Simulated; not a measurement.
# Where V_Al-O_N puts its levels in the gap of AlN (F-43m)

Wanted: the transition levels of a complex in AlN (F-43m), from a cell of 54 host atoms with 1 site emptied and O put on another atom's site.

Method: place-levels on r2SCAN runs: charge-transition levels and formation energies with image-charge correction and potential alignment at the atomic sites; PAW set soft_1.

### Step 1. The starting structure

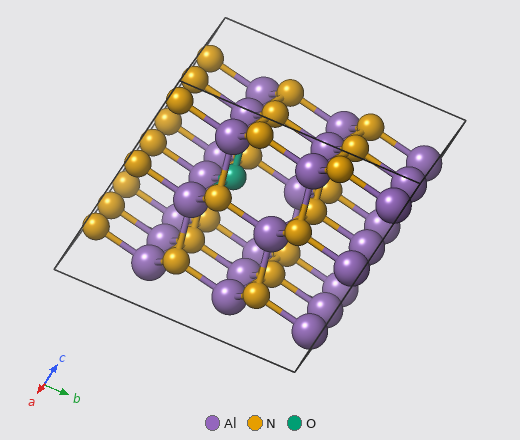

Start, viewed from a free direction; aluminium purple, nitrogen orange, oxygen teal.

The cell holds 53 atoms: 26 Al, 26 N and 1 O. Its edges and angles: a = 9.269 Å, b = 9.269 Å, c = 9.269 Å, α = 60.0°, β = 60.0°, γ = 60.0°. It derives from AlN (space group F-43m). Nearest the centre at fractional (0.375, 0.542, 0.708): O30 at 0.95 Å, Al29 at 2.38 Å, N34 at 2.38 Å, Al46 at 2.38 Å, Al25 at 2.38 Å, N18 at 2.38 Å, N35 at 2.38 Å, N28 at 3.23 Å.

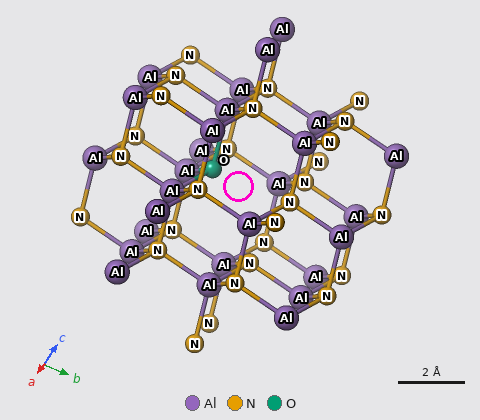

The atoms within 5 Å of the centre. A ring marks the centre wherever it is empty.

As a file:

```xyz
53
Lattice="0.0000 6.5542 6.5542 6.5542 0.0000 6.5542 6.5542 6.5542 0.0000" Properties=species:S:1:pos:R:3 pbc="T T T"
Al    0.0000    0.0000    0.0000
N     1.0924    1.0924    1.0924
Al    2.1847    2.1847    0.0000
N     3.2771    3.2771    1.0924
Al    4.3695    4.3695    0.0000
N     5.4618    5.4618    1.0924
Al    2.1847    0.0000    2.1847
N     3.2771    1.0924    3.2771
Al    4.3695    2.1847    2.1847
N     5.4618    3.2771    3.2771
Al    6.5542    4.3695    2.1847
N     7.6466    5.4618    3.2771
Al    4.3695    0.0000    4.3695
N     5.4618    1.0924    5.4618
Al    6.5542    2.1847    4.3695
N     7.6466    3.2771    5.4618
Al    8.7389    4.3695    4.3695
N     9.8313    5.4618    5.4618
Al    0.0000    2.1847    2.1847
N     1.0924    3.2771    3.2771
Al    2.1847    4.3695    2.1847
N     3.2771    5.4618    3.2771
Al    4.3695    6.5542    2.1847
N     5.4618    7.6466    3.2771
Al    2.1847    2.1847    4.3695
N     3.2771    3.2771    5.4618
Al    4.3695    4.3695    4.3695
N     5.4618    5.4618    5.4618
Al    6.5542    6.5542    4.3695
O     7.6466    7.6466    5.4618
Al    4.3695    2.1847    6.5542
N     5.4618    3.2771    7.6466
Al    6.5542    4.3695    6.5542
N     7.6466    5.4618    7.6466
N     9.8313    7.6466    7.6466
Al    0.0000    4.3695    4.3695
N     1.0924    5.4618    5.4618
Al    2.1847    6.5542    4.3695
N     3.2771    7.6466    5.4618
Al    4.3695    8.7389    4.3695
N     5.4618    9.8313    5.4618
Al    2.1847    4.3695    6.5542
N     3.2771    5.4618    7.6466
Al    4.3695    6.5542    6.5542
N     5.4618    7.6466    7.6466
Al    6.5542    8.7389    6.5542
N     7.6466    9.8313    7.6466
Al    4.3695    4.3695    8.7389
N     5.4618    5.4618    9.8313
Al    6.5542    6.5542    8.7389
N     7.6466    7.6466    9.8313
Al    8.7389    8.7389    8.7389
N     9.8313    9.8313    9.8313
```

Known beforehand: the electronic dielectric constant, 4.64, and the static one, 8.51, computed on the host (DFPT, PBEsol, on the r2SCAN cell), and a cell off the functional's own equilibrium shifts the ionic part.

The cell's shortest repeat is 9.3 Å.

### Step 2. What was run first

Levels follow from differences of total energies between charge states, each relaxed by itself.

Each atom starts 0.05 Å or so off its site in a random direction: a symmetric start keeps its symmetry, and would miss off-centre moves and Jahn–Teller distortions. Forces are taken at one point at (¼, ¼, ¼). The cell holds 3 electrons more than the neutral one, with a uniform background that keeps it neutral on the whole. The electron count is odd, so at least one spin is unpaired; this run locks the moment at 1 μB.

The sampling was tested on the host first: at the k-points planned (1x1x1 shifted 0.25 0.25 0.25) its energy lies 0.045 eV an atom from the dense-mesh value, so the final energies take a denser sampling.

One of the inputs; charge, spin and start change from state to state.

qm3_M1.relax/input.yaml reads:

```yaml
crystal:
  lattice:
    - [0.0, 2.18472995, 2.18472995]
    - [2.18472995, 0.0, 2.18472995]
    - [2.18472995, 2.18472995, 0.0]
  atoms:
    - { symbol: Al, position: [0.0, 0.0, 0.0] }
    - { symbol: "N", position: [0.25, 0.25, 0.25] }
  supercell: [3, 3, 3]
  defects: [{ vacancy: 34 }, { substitution: { at: 29, symbol: O } }]
total_charge: -3
basis:
  ecutwfc: 500
  xc_grid: 2
hamiltonian:
  xc: r2scan
  pseudopotentials: { kind: paw, paw: { folder: soft_1 } }
kpoints:
  mp_grid: { grid: [1, 1, 1], shift: [0.25, 0.25, 0.25] }
magnetization:
  spin_polarized: true
  initial_magnetization: 1
  spin_locking: { lock_magnetization: hard }
scf:
  occupations: { method: fixed }
  max_iter: 80
output:
  forces: true
  charged_corrections:
    epsilon: 4.64
    static_epsilon: 8.51
    defect_position: [0.375, 0.541667, 0.708333]
relax:
  f_tol: 0.02
  max_steps: 80
  random_displacement: { amplitude: 0.05, seed: 5152 }
checkpoint:
  write: "../qm3_M1.relax.run"
  compress: false
  write_wavefunctions: true
  write_every: 100000
```

Command:

```console
$ dft run input.yaml --threads 4 --pin off --max-ram 7536MiB --backend cpu --events-out ev --progress --plain --runs-dir out
```

Defect states can disperse in a cell of this size, so the energy is taken again at a 2×2×2 shifted mesh, on the relaxed structure.

The run of this state that the levels use, under r2SCAN:

qm3_M1.point/input.yaml reads:

```yaml
crystal:
  checkpoint: "../qm3_M1.relax.run"
  host: checkpoint
total_charge: -3
basis:
  ecutwfc: 500
  xc_grid: 2
hamiltonian:
  xc: r2scan
  pseudopotentials: { kind: paw, paw: { folder: soft_1 } }
kpoints:
  mp_grid: { grid: [2, 2, 2], shift: [0.5, 0.5, 0.5] }
magnetization:
  spin_polarized: true
  initial_magnetization: 1
  spin_locking: { lock_magnetization: hard }
scf:
  occupations: { method: fermi_dirac, width: 0.01 }
  max_iter: 80
output:
  forces: true
  eigenvalues: true
  charged_corrections:
    epsilon: 4.64
    static_epsilon: 8.51
    defect_position: [0.375, 0.541667, 0.708333]
  eigenstates: { localisation: true }
  populations: true
  efg: {}
  band_densities: [{ bands: [v1, v1] }, { bands: [c1, c1] }]
  write_density: true
  write_potential: true
  volumetric_format: npy
  elf: true
checkpoint:
  read: "../qm3_M1.relax.run"
  write: "../qm3_M1.point.run"
  compress: false
  write_wavefunctions: false
  write_every: 100000
```

Relaxations under r2SCAN at one point at (¼, ¼, ¼); times on 4 threads of Arm Neoverse V1, shared host:

| charge | moment (μB) | occupations | outcome | steps | largest displacement against the far atoms (Å) | time |
| --- | --- | --- | --- | --- | --- | --- |
| −3 | 1 | fixed | converged | 9 | 0.22 | 3.1 min |
| −2 | 0 | fixed | converged | 6 | 0.25 | 54 s |
| −2 | 2 | fixed | converged | 6 | 0.29 | 2.2 min |
| −1 | 1 | fixed | converged | 6 | 0.25 | 2.3 min |
| 0 | 0 | fixed | converged | 6 | 0.30 | 86 s |
| 0 | 2 | fixed | converged | 6 | 0.24 | 2 min |
| +1 | 1 | fixed | converged | 10 | 0.28 | 2.9 min |

Single points under r2SCAN at a 2×2×2 shifted mesh; times on 4 threads of Arm Neoverse V1, shared host:

| charge | moment (μB) | occupations | outcome | time |
| --- | --- | --- | --- | --- |
| −3 | 1 | fermi-dirac | converged | 2.1 min |
| −2 | 0 | fermi-dirac | converged | 45 s |
| −2 | 2 | fermi-dirac | converged | 2 min |
| −1 | 1 | fermi-dirac | converged | 2 min |
| 0 | 0 | fermi-dirac | converged | 50 s |
| 0 | 2 | fermi-dirac | converged | 2.3 min |
| +1 | 1 | fermi-dirac | converged | 1.7 min |

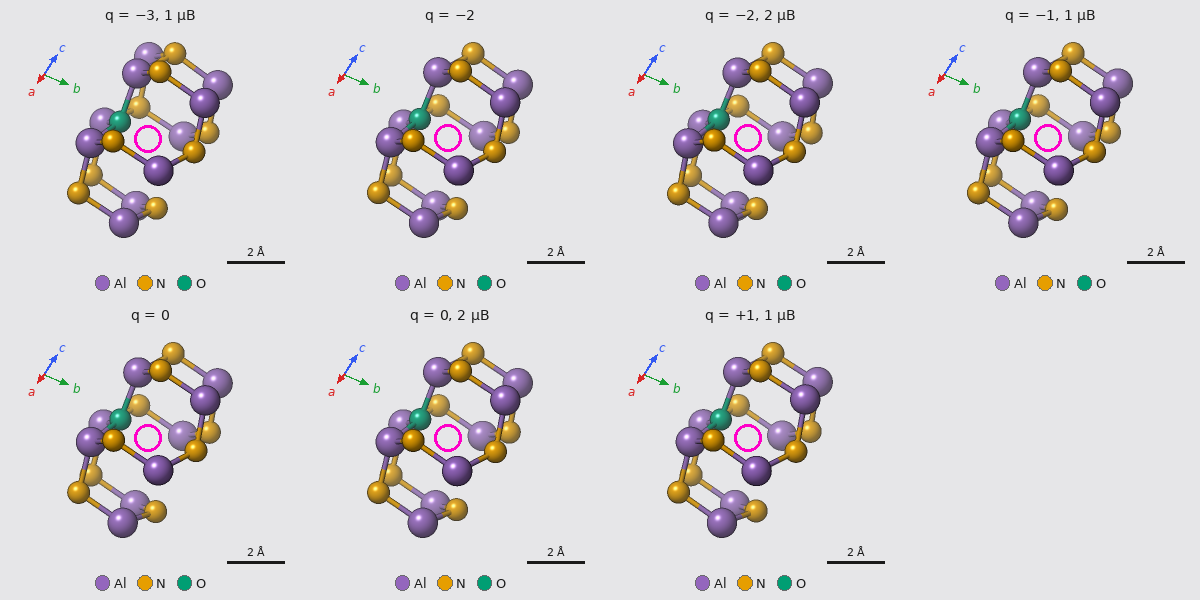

The structures near the centre after relaxation with r2SCAN, by charge. A ring marks the centre wherever it is empty.

Distances (Å) from the ideal centre to the nearest atoms after relaxation with r2SCAN:

| charge | moment (μB) | 1. | 2. | 3. | 4. | 5. | 6. |
| --- | --- | --- | --- | --- | --- | --- | --- |
| −3 | 1 | O 1.15 | Al 2.35 | Al 2.36 | Al 2.40 | N 2.52 | N 2.53 |
| −2 | 0 | O 1.20 | Al 2.38 | Al 2.38 | Al 2.38 | N 2.53 | N 2.54 |
| −2 | 2 | O 1.22 | Al 2.37 | Al 2.38 | Al 2.50 | N 2.53 | N 2.53 |
| −1 | 1 | O 1.19 | Al 2.38 | Al 2.38 | Al 2.38 | N 2.54 | N 2.57 |
| 0 | 0 | O 1.18 | Al 2.37 | Al 2.38 | Al 2.39 | N 2.56 | N 2.59 |
| 0 | 2 | O 1.18 | Al 2.38 | Al 2.38 | Al 2.38 | N 2.58 | N 2.58 |
| +1 | 1 | O 1.15 | Al 2.38 | Al 2.38 | Al 2.38 | N 2.64 | N 2.64 |

(Continued in part 2 of 2.)

[Logs are printed without paths, hosts, clocks, repeated set-up lines and the standing remarks that a program may print on its own settings, such as how far it seeks lower states.]

[Hosts, paths, dates, database ids (printed as entryN), source tags and the programs' standing remarks are cut or masked in the printed files.]

[Where a table of states has a column of steps, it counts the stored structures, which are thinned; the runs took as many ionic steps or more.]

[A defect's name tells the site on which it was built; relaxed atoms can leave that site.]

[For some hosts the program warned that the k-mesh of the response run may be too coarse for force constants and the static dielectric constant; such warnings are not shown here.]
